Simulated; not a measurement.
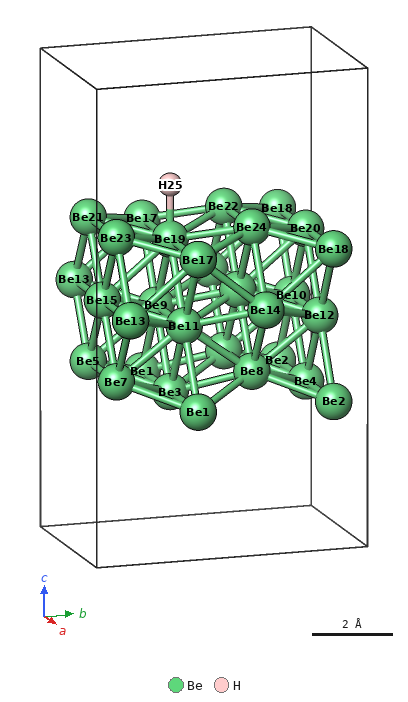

Figure 1. The input geometry (ball-and-stick view of the cell of the calculation, with the vacuum cut short, seen slightly off an axis; atoms are numbered from 1 in the order of the input). An atom can appear more than once, as a periodic image.

## Single-point calculation of Be$_{24}$H

Be$_{24}$H (slab, 25 atoms in the cell), computed with DFT, PBE, plane waves, PAW, spin-polarised.

The structure derives from an entry of the Crystallography Open Database. Figures and captions count atoms from 1; the log counts them from 0 in places.

Input file:
```yaml
crystal:
  lattice:
    - [4.5254381414, 0.0, 0.0]
    - [0.0, 7.1336190818, 0.0]
    - [0.0, 0.0, 19.8685529777]
  atoms:
    - { symbol: Be, position: [0.0, 0.375, 0.2013231665] }
    - { symbol: Be, position: [0.0, 0.875, 0.2013231665] }
    - { symbol: Be, position: [0.5, 0.375, 0.2013231665] }
    - { symbol: Be, position: [0.5, 0.875, 0.2013231665] }
    - { symbol: Be, position: [0.25, 0.125, 0.2341987732] }
    - { symbol: Be, position: [0.25, 0.625, 0.2341987732] }
    - { symbol: Be, position: [0.75, 0.125, 0.2341987732] }
    - { symbol: Be, position: [0.75, 0.625, 0.2341987732] }
    - { symbol: Be, position: [0.25, 0.375, 0.2999499865] }
    - { symbol: Be, position: [0.25, 0.875, 0.2999499865] }
    - { symbol: Be, position: [0.75, 0.375, 0.2999499865] }
    - { symbol: Be, position: [0.75, 0.875, 0.2999499865] }
    - { symbol: Be, position: [0.0, 0.125, 0.3268353583] }
    - { symbol: Be, position: [0.0, 0.625, 0.3268353583] }
    - { symbol: Be, position: [0.5, 0.125, 0.3268353583] }
    - { symbol: Be, position: [0.5, 0.625, 0.3268353583] }
    - { symbol: Be, position: [0.0, 0.375, 0.3993099146] }
    - { symbol: Be, position: [0.0, 0.875, 0.3993099146] }
    - { symbol: Be, position: [0.5, 0.375, 0.3993099146] }
    - { symbol: Be, position: [0.5, 0.875, 0.3993099146] }
    - { symbol: Be, position: [0.25, 0.125, 0.4211958962] }
    - { symbol: Be, position: [0.25, 0.625, 0.4211958962] }
    - { symbol: Be, position: [0.75, 0.125, 0.4211958962] }
    - { symbol: Be, position: [0.75, 0.625, 0.4211958962] }
    - { symbol: H, position: [0.5, 0.375, 0.4699296034] }
basis:
  ecutwfc: 420
kpoints:
  mp_grid: { grid: [6, 4, 1] }
hamiltonian:
  xc: pbe
scf:
  occupations: { method: gaussian, width: 0.1 }
output:
  forces: true
  eigenvalues: true
efield:
  axis: 3
  dipole_correction: true
  ramp_width: 0.04
magnetization:
  spin_polarized: true
```

Launch command:
```bash
dft run input.yaml --threads 4 --pin off --max-ram 12288MiB --backend cpu --events-out ev --progress --plain --runs-dir out
```

Output:
```
Engine: dft, aarch64-unknown-linux-gnu
Pseudopotentials: kind: paw
Pseudopotential: Be, paw, valence charge 2, recommended cutoff 420 eV (normal), Be.paw
Pseudopotential: H, paw, valence charge 1, recommended cutoff 420 eV (normal), H.paw
Functional definition: PBE
  parameter kappa = 0.804
  parameter beta = 0.06672455060314922
  exchange = pbe_x(kappa = kappa, mu = beta*pi^2/3)
  correlation = pbe_c(beta = beta)
Crystal: 25 atoms, lattice volume = 641.412 Å³
Basis set: ecut = 420 eV, 12535 PW (Γ), exchange–correlation on 64×96×270 points (8 copies of the dense FFT grid, shifted against one another)
Bands: 50, of which v1, the nominal top of the filled ones, is band 25 counted from 1 (24 counted from 0)
Symmetry: 4 space group operations
Space group: Pmm2 (ITA 25), of the structure as read, at distance tolerance 8.6e-5 Å
k-points: 12 of 24
Non-local potential: Be, projectors of the file, l = 0: 2, l = 1: 2, l = 2: 1
Non-local potential: H, projectors of the file, l = 0: 2, l = 1: 1
PAW form: soft (Blöchl's): semilocal exchange-correlation on the pseudo side does not see the compensation charge
PAW one-centre angular grid: Be, 110 points (default); XC on 64 Gauss nodes
PAW one-centre angular grid: H, 110 points (default); XC on 64 Gauss nodes
Initial density: superposition of atomic densities (neutral atoms: chi_scale 0, normalization atom)
Initial wavefunctions: pseudopotential atomic-orbital guess
Functional: x = pbe(κ = 0.804, μ = 0.2195149727645171), c = pbe(β = 0.06672455060314922)
SCF iter   1: F=—  HF=-2241.084642 eV  |F-HF|=—  |Δ(HF+E_count)|=         —  Δρ=1.17e-2 (↑1.17e-2 ↓1.17e-2)  dr2=2.94e1  dr2_m=0.00e0  M=0.000 μB ∫|m|=0.000 μB  β_m=0.30  ethr=3.10e-3  p=0.000 e·Å  D=1.16e-7 V/Å  ΔV_dip=-0.00 eV  dr2_dipole=5.57e-2  V_vac-E_F(+/−)=8.52/8.52 eV  ⟨swp⟩=13.8  Hψ=5666  notcnv=0  defer=79
efield: sawtooth ramp at fractional position 0.8156 (placed from the atoms, in the widest stretch of the axis that holds none; the zero of the levels goes with the place), width 0.0400; the density the first Hamiltonian is built on has a dipole p = 0.000 e·Å; the dipole correction subtracts the counter field D = 1.16e-7 V/Å, which shifts the + side's vacuum level by -0.00 eV against the − side's; the planar-averaged density in the ramp window peaks in size at 2.4e-7 e/Å³
preconditioner: auto → LDOS  [metal: Δε(μ)=0.052 eV  Ē_g=8.839 eV  σ=0.100 eV  W_gap=0.28  n_scr=64 (ndim 8)  ℏωp=10.3 eV  f_vac=0.537  D(μ)=5.79/eV (n_scr^D=18)]
spin=Collinear: LDOS preconditioning applied to the charge; magnetization (m = ρ↑ − ρ↓) channel mixes plain (no charge-response kernel on spin).
SCF iter   2: F=—  HF=-2236.984270 eV  |F-HF|=—  |Δ(HF+E_count)|=    4.10e0  Δρ=7.73e-3 (↑7.73e-3 ↓7.73e-3)  dr2=1.30e1  dr2_m=0.00e0  M=0.000 μB ∫|m|=0.000 μB  β_m=0.58  ethr=3.10e-3  p=-0.036 e·Å  D=-1.02e-2 V/Å  ΔV_dip=0.20 eV  dr2_dipole=9.20e-3  V_vac-E_F(+/−)=7.25/7.05 eV  ⟨swp⟩=2.8  Hψ=998  notcnv=0  defer=199
density mixer auto → msr1: a metal under ldos (density of states about μ 0.66 of a free-electron gas's, 64 screened modes)
SCF iter   3: F=—  HF=-2227.695032 eV  |F-HF|=—  |Δ(HF+E_count)|=    9.29e0  Δρ=1.11e-2 (↑1.11e-2 ↓1.09e-2)  dr2=7.30e-1  dr2_m=6.48e-1  M=7.962 μB ∫|m|=7.962 μB  ethr=3.10e-3  p=-0.073 e·Å  D=-2.06e-2 V/Å  ΔV_dip=0.41 eV  dr2_dipole=5.75e-2  V_vac-E_F(+/−)=4.66/4.25 eV  ⟨swp⟩=3.4  Hψ=1139  notcnv=0  defer=207
Mixer restart at iter 3: flushing history
SCF iter   4: F=—  HF=-2232.933725 eV  |F-HF|=—  |Δ(HF+E_count)|=         —  Δρ=8.56e-3 (↑8.47e-3 ↓8.56e-3)  dr2=3.46e-1  dr2_m=4.00e-1  M=1.685 μB ∫|m|=1.700 μB  β_m=0.58  ethr=1.49e-3  p=-0.073 e·Å  D=-2.06e-2 V/Å  ΔV_dip=0.41 eV  dr2_dipole=8.85e-2  V_vac-E_F(+/−)=4.72/4.31 eV  ⟨swp⟩=4.3  Hψ=2517  notcnv=0  defer=390
SCF iter   5: F=—  HF=-2233.691117 eV  |F-HF|=—  |Δ(HF+E_count)|=   7.57e-1  Δρ=4.72e-3 (↑4.57e-3 ↓4.72e-3)  dr2=5.14e-2  dr2_m=1.21e-1  M=0.904 μB ∫|m|=0.959 μB  β_m=0.79  ethr=7.07e-4  p=-0.037 e·Å  D=-1.05e-2 V/Å  ΔV_dip=0.21 eV  dr2_dipole=5.26e-3  V_vac-E_F(+/−)=4.57/4.37 eV  ⟨swp⟩=2.7  Hψ=1658  notcnv=0  defer=406
SCF iter   6: F=—  HF=-2234.030277 eV  |F-HF|=—  |Δ(HF+E_count)|=   3.39e-1  Δρ=7.37e-4 (↑6.58e-4 ↓7.37e-4)  dr2=6.48e-3  dr2_m=2.48e-3  M=0.259 μB ∫|m|=0.355 μB  β_m=0.81  ethr=1.05e-4  p=-0.007 e·Å  D=-1.99e-3 V/Å  ΔV_dip=0.04 eV  dr2_dipole=8.54e-4  V_vac-E_F(+/−)=4.48/4.44 eV  ⟨swp⟩=2.6  Hψ=1709  notcnv=0  defer=413
SCF iter   7: F=—  HF=-2234.042917 eV  |F-HF|=—  |Δ(HF+E_count)|=   1.26e-2  Δρ=4.28e-4 (↑3.56e-4 ↓4.28e-4)  dr2=1.54e-3  dr2_m=8.49e-4  M=0.144 μB ∫|m|=0.218 μB  β_m=0.90  ethr=1.32e-5  p=-0.007 e·Å  D=-1.90e-3 V/Å  ΔV_dip=0.04 eV  dr2_dipole=2.98e-4  V_vac-E_F(+/−)=4.48/4.44 eV  ⟨swp⟩=3.2  Hψ=1862  notcnv=0  defer=413
SCF iter   8: F=—  HF=-2234.048136 eV  |F-HF|=—  |Δ(HF+E_count)|=   5.22e-3  Δρ=2.09e-4 (↑2.09e-4 ↓1.91e-4)  dr2=4.14e-4  dr2_m=2.11e-4  M=0.080 μB ∫|m|=0.112 μB  β_m=0.89  ethr=3.14e-6  p=-0.007 e·Å  D=-2.01e-3 V/Å  ΔV_dip=0.04 eV  dr2_dipole=4.49e-5  V_vac-E_F(+/−)=4.49/4.45 eV  ⟨swp⟩=2.8  Hψ=1471  notcnv=0  defer=413
Mixer restart at iter 8: flushing history
SCF iter   9: F=—  HF=-2234.049839 eV  |F-HF|=—  |Δ(HF+E_count)|=         —  Δρ=2.85e-5 (↑2.85e-5 ↓2.85e-5)  dr2=6.98e-5  dr2_m=0.00e0  M=0.000 μB ∫|m|=0.000 μB  β_m=0.89  ethr=8.45e-7  p=-0.009 e·Å  D=-2.48e-3 V/Å  ΔV_dip=0.05 eV  dr2_dipole=4.23e-6  V_vac-E_F(+/−)=4.49/4.44 eV  ⟨swp⟩=4.9  Hψ=1490  notcnv=0  defer=184
SCF iter  10: F=—  HF=-2234.049900 eV  |F-HF|=—  |Δ(HF+E_count)|=   6.04e-5  Δρ=1.60e-5 (↑1.60e-5 ↓1.60e-5)  dr2=3.86e-5  dr2_m=0.00e0  M=0.000 μB ∫|m|=0.000 μB  β_m=0.72  ethr=1.43e-7  p=-0.009 e·Å  D=-2.43e-3 V/Å  ΔV_dip=0.05 eV  dr2_dipole=5.91e-7  V_vac-E_F(+/−)=4.49/4.44 eV  ⟨swp⟩=2.0  Hψ=914  notcnv=0  defer=183
SCF iter  11: F=—  HF=-2234.049893 eV  |F-HF|=—  |Δ(HF+E_count)|=   6.57e-6  Δρ=2.64e-6 (↑2.64e-6 ↓2.64e-6)  dr2=3.34e-7  dr2_m=0.00e0  M=0.000 μB ∫|m|=0.000 μB  β_m=0.78  ethr=7.88e-8  p=-0.009 e·Å  D=-2.45e-3 V/Å  ΔV_dip=0.05 eV  dr2_dipole=2.72e-8  V_vac-E_F(+/−)=4.49/4.44 eV  ⟨swp⟩=2.1  Hψ=638  notcnv=0  defer=183
SCF iter  12: F=-2234.049893 eV  HF=-2234.049893 eV  |F-HF|=4.43e-8  |Δ(HF+E_count)|=   3.24e-7  Δρ=9.33e-7 (↑9.33e-7 ↓9.33e-7)  dr2=6.38e-8  dr2_m=0.00e0  M=0.000 μB ∫|m|=0.000 μB  ethr=2.04e-10  p=-0.009 e·Å  D=-2.46e-3 V/Å  ΔV_dip=0.05 eV  dr2_dipole=4.94e-9  V_vac-E_F(+/−)=4.49/4.44 eV  ⟨swp⟩=25.5  Hψ=5331  notcnv=0
SCF 1 converged in 12 iterations: F = -2234.049893 eV  dr2 = 6.38e-8
  greatest PAW one-centre occupation: 0.381 electrons in one spin orbital (limit 2), on the Be atom at site 18 (counted from 0), in its partial waves of l = 0
```

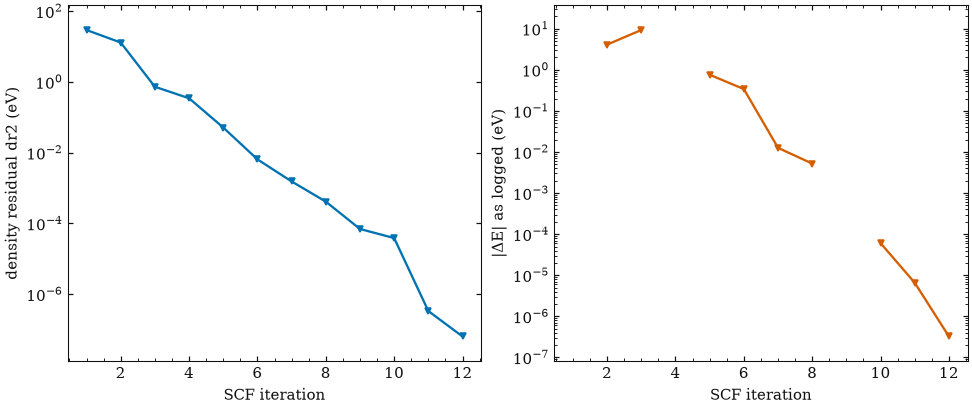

Figure 2. Convergence of the self-consistent field: density residual dr2 and size of the energy change against the SCF iteration. The residual falls at every step.

```
SCF converged after 12 iterations
Magnetization: 0.0000 μB (24.5000 up, 24.5000 down)
Absolute magnetization: 0.0000 μB (∫|ρ↑−ρ↓|)
Spin contamination: 0.0000 ħ² per cell (⟨S²⟩ above its minimum at these occupations)
Per-site moments (μB) at R_I (Å): [(0.0, 0.9119110087360249), (0.0, 0.9119110087360248), (0.0, 0.9119110087360249), (0.0, 0.9119110087360248), (0.0, 0.8911925492313616), (0.0, 0.8911925492313616), (0.0, 0.8911925492313615), (0.0, 0.8911925492313615), (0.0, 0.898629922747981), (0.0, 0.8986299227479809), (0.0, 0.898629922747981), (0.0, 0.8986299227479809), (0.0, 0.8911925492313615), (0.0, 0.8911925492313615), (0.0, 0.8911925492313616), (0.0, 0.8911925492313616), (0.0, 0.8894704530413766), (0.0, 0.8894704530413766), (0.0, 0.5787832991289886), (0.0, 0.8894704530413766), (0.0, 0.8894704530413766), (0.0, 0.8894704530413766), (0.0, 0.8894704530413766), (0.0, 0.8894704530413766), (0.0, 0.5787832991289886)]
Free energy (F): -2234.049893 eV
Harris-Foulkes:  -2234.049893 eV  (|F-HF|=4.43e-8)
Internal energy: -2234.026458 eV  (E = F + TS)
E sigma→0 (E₀):  -2234.038176 eV
Entropy (-TS):   -0.023435 eV (-0.937 meV/atom)
Fermi energy:    -0.806510 eV
Dipole field:    D = -0.002512 V/Å  (p = -0.008904 e·Å, saw-weighted, corrected)
Work function:   Φ+ = 4.4937 eV   Φ− = 4.4438 eV
Levels:          The Fermi level and band energies are counted from a zero that moves with the ramp; work functions are not
--- Per-component energies (eV) ---
  E_band       = -242.614196
  E_kinetic    = 493.517558
  E_local      = -10955.934082  (includes V_loc(G=0)·N_el)
  E_nonlocal   = 112.288918
  E_hartree    = 5318.532317
  E_xc         = -471.307422
  E_vxc        = -494.394680  (∫ρ·V_xc dr)
  E_paw        = -1430.419084  (= ΣΔE_a)
  E_vpaw       = -35.114742  (= ΣTr[D̂ρ^β])
  E_aug_tail   = -0.001049  (compensation charges beyond the density's cutoff)
  E_efield     = 0.000011  (sawtooth field / dipole correction)
  E_vefield    = -0.045555  (∫n·V_field dr)
  E_ewald      = 4699.296374
  E_smearing   = -0.023435  (= −TS)
  E_closure    = 0.000000  (closes the sum)
  Σ components = -2234.049893   (vs F -2234.049893, Δ=0.00e0)
--- Forces (eV/Å), atoms counted from 1 ---
  atom   1  Be     0.00000000     0.00000000     0.48321079
  atom   2  Be     0.00000000     0.00000000     0.57403039
  atom   3  Be     0.00000000     0.00000000     0.58406249
  atom   4  Be     0.00000000     0.00000000     0.46840723
  atom   5  Be    -0.02785694     0.04486758    -0.65910392
  atom   6  Be    -0.02785694    -0.04486758    -0.65910392
  atom   7  Be     0.02785694     0.04486758    -0.65910392
  atom   8  Be     0.02785694    -0.04486758    -0.65910392
  atom   9  Be    -0.12532408     0.00000000     0.28786994
  atom  10  Be    -0.08796890     0.00000000     0.27217319
  atom  11  Be     0.12532408     0.00000000     0.28786994
  atom  12  Be     0.08796890     0.00000000     0.27217319
  atom  13  Be     0.00000000    -0.01218601    -0.10084354
  atom  14  Be     0.00000000     0.01218601    -0.10084354
  atom  15  Be     0.00000000    -0.00946508     0.11472281
  atom  16  Be     0.00000000     0.00946508     0.11472281
  atom  17  Be     0.00000000     0.00000000    -0.38282509
  atom  18  Be     0.00000000     0.00000000     0.15307688
  atom  19  Be     0.00000000     0.00000000    -0.28837800
  atom  20  Be     0.00000000     0.00000000     0.08665120
  atom  21  Be    -0.03390507    -0.06235471    -0.04556517
  atom  22  Be    -0.03390507     0.06235471    -0.04556517
  atom  23  Be     0.03390507    -0.06235471    -0.04556517
  atom  24  Be     0.03390507     0.06235471    -0.04556517
  atom  25  H      0.00000000     0.00000000    -0.00725601
  max |Σ_I F_I| component: 1.48e-4 eV/Å
--- Band table (eV; the first three rows and the last of 24) ---
  k-point 0 ↑: bands = ["-11.1424", "-9.2160", "-9.0076", "-8.9449", "-7.2439", "-6.9150", "-6.3463", "-5.8170", "-5.8086", "-4.8374", "-4.4414", "-4.2488", "-4.1890", "-3.7984", "-3.6965", "-3.6600", "-3.6446", "-3.5233", "-3.4578", "-3.1940", "-3.1778", "-1.8536", "-1.3214", "-1.0476", "-1.0024", "-0.7338", "-0.1220", "0.6996", "1.1506", "1.2685", "2.0480", "2.1218", "2.5338", "2.7477", "2.8928", "2.9344", "3.0810", "3.4950", "3.5251", "3.7783", "3.7795", "3.9932", "4.0347", "4.4933", "4.6402", "4.9990", "5.1613", "5.2711", "5.3962", "5.4128"]
  k-point 1 ↑: bands = ["-11.0090", "-9.9320", "-9.0540", "-7.9972", "-7.7672", "-6.5046", "-5.7741", "-5.6952", "-5.6943", "-4.9684", "-4.9543", "-4.8452", "-4.7558", "-4.0154", "-3.6873", "-3.6025", "-3.5499", "-3.3200", "-3.0619", "-2.8630", "-2.7378", "-2.6918", "-1.5731", "-1.2755", "-1.0643", "-0.1935", "0.1051", "0.4225", "0.7950", "2.0342", "2.3096", "2.3180", "2.4633", "2.8067", "2.9563", "3.1985", "3.2107", "3.3688", "3.4070", "3.5167", "3.9925", "4.1888", "4.3060", "4.4584", "4.4830", "4.6041", "4.9450", "5.0119", "5.1332", "5.1949"]
  k-point 2 ↑: bands = ["-10.6547", "-10.5525", "-8.7884", "-8.4851", "-6.6001", "-6.3910", "-6.2069", "-5.4008", "-5.3623", "-5.3178", "-5.3018", "-5.2400", "-4.6788", "-4.1144", "-3.8279", "-3.6605", "-3.5057", "-3.4775", "-3.4213", "-3.0282", "-2.0860", "-1.9110", "-1.7777", "-1.7226", "-0.8606", "-0.8408", "0.1929", "0.4724", "0.5787", "2.5090", "2.5813", "2.8308", "2.9800", "2.9930", "3.0117", "3.0402", "3.1812", "3.5729", "3.6475", "3.7375", "3.7715", "3.8886", "4.0405", "4.1111", "4.3582", "4.3907", "4.4869", "4.6563", "5.2208", "5.7186"]
  k-point 11 ↓: bands = ["-9.3784", "-9.2590", "-9.2235", "-9.2018", "-7.7192", "-7.2080", "-7.1592", "-7.1297", "-5.6245", "-4.9883", "-4.9547", "-4.9510", "-4.8946", "-4.0642", "-4.0602", "-4.0048", "-3.4290", "-2.8060", "-2.7588", "-2.7299", "-2.1581", "-1.4341", "-1.3240", "-1.2950", "-0.4340", "-0.4092", "-0.3631", "-0.3576", "1.7311", "2.0550", "2.1301", "2.1459", "2.6328", "3.5609", "3.6019", "3.6141", "3.6209", "4.5059", "4.5516", "4.5644", "4.5851", "4.6836", "4.7023", "4.7055", "4.7253", "4.8455", "4.9431", "4.9747", "5.4173", "5.6008"]
```

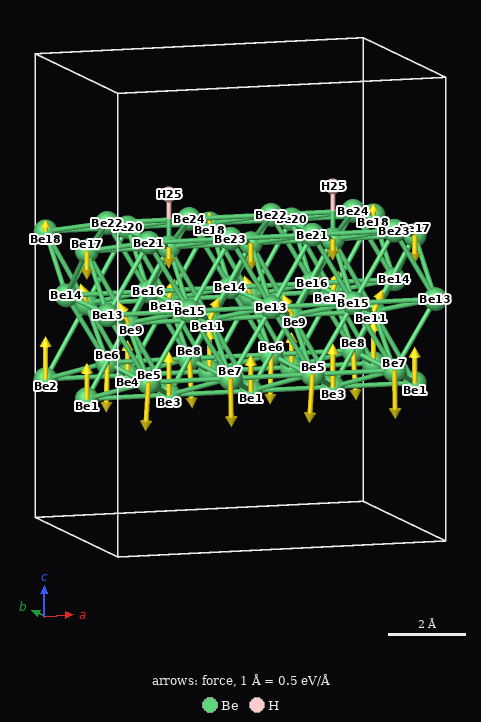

Figure 3. Forces on the atoms as yellow arrows (ball-and-stick view of the 2 × 1 repeat of the cell, with the vacuum cut short, seen slightly off an axis; atoms are numbered from 1 in the order of the input); the smallest are left out. The largest act on Be5, Be6, Be7, Be8 (0.66 eV/Å); Be3 (0.58 eV/Å); Be2 (0.57 eV/Å); Be1 (0.48 eV/Å), among others. The geometry is not a stationary point of this energy.

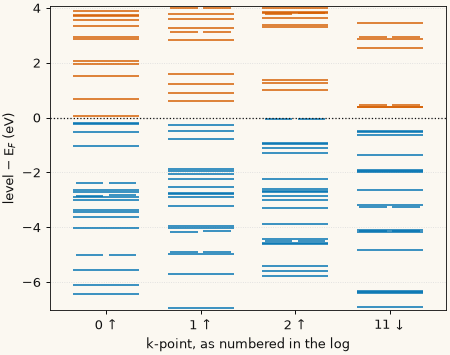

Figure 4. Kohn–Sham levels near the Fermi level (dotted) at the few k-points that the log prints; levels within 0.02 eV of each other stand side by side. The system is metallic on the full mesh.

Results in brief:

- outcome: converged
- electrons treated: 49
- free energy: −2234.0499 eV
- Fermi energy: −0.807 eV
- gap on the k-point mesh: none (metallic)
- net moment of the cell: 0.00 μB
- integrated absolute moment: 0.00 μB
- largest force (length of the vector): 0.661 eV/Å
- hardware: 4 threads of Arm Neoverse N1, 80 GiB of memory available, shared host
- wall time: 24 s (CPU time 93 s)
- peak memory: 1.3 GiB

Notes:

Settings chosen away from the usual ones: magnetization set to {"spin_polarized": true}. Warnings of the run: spin is on but no starting moments are given; the state was not tested for a lower one.
